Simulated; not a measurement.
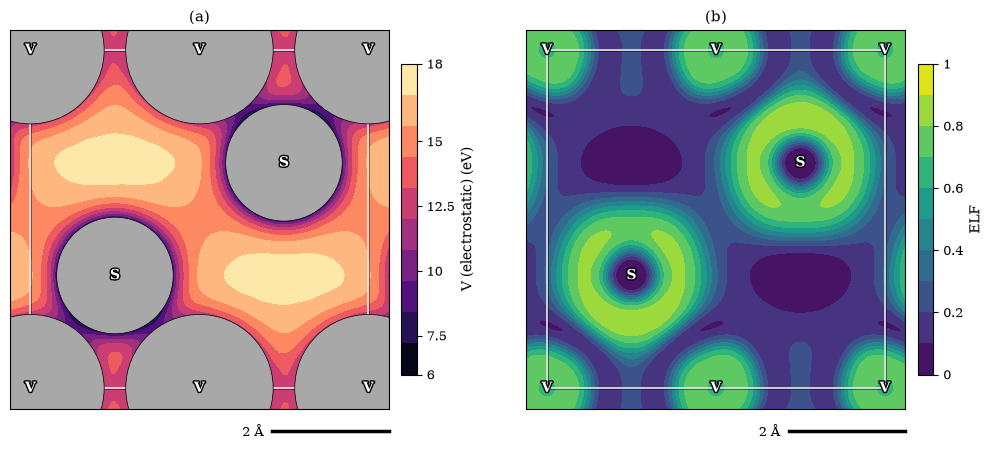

The picture shows: VS. (a) electrostatic potential (local pseudopotential plus Hartree) felt by an electron; (b) ELF on the (110) plane of the conventional cell. Grey discs cover the atomic cores in the potential map.

Space group P6₃/mmc; started from the VS prototype; computed pressure about −4 GPa in this cell; computed without spin polarisation.

Theory: DFT PBE, scalar-relativistic, plane waves, PAW.

Core electrons are frozen (PAW), and the valence fields are smoothed inside the atomic spheres.

### What do the fields say about this system?

Atoms in the plane: V and S.
V–S (2.41 Å): the ELF peaks at about 0.85 in the valence shell of S, 0.8 Å from its nucleus, and is about 0.40 at the midpoint.
The features right at V lie inside the PAW spheres, where the map follows smoothed inner orbitals and isn't to be read closely.
Outside the cores the potential energy rises away from the atoms and is highest about 1.9 Å from the nearest atoms; its zero is arbitrary.

Time and hardware: the PBE single point behind this (4 atoms in its input) took 3.8 s of wall time on 4 threads of Arm Neoverse V1, with a peak memory of 0.41 GiB. The host was shared, and the program was a development build.
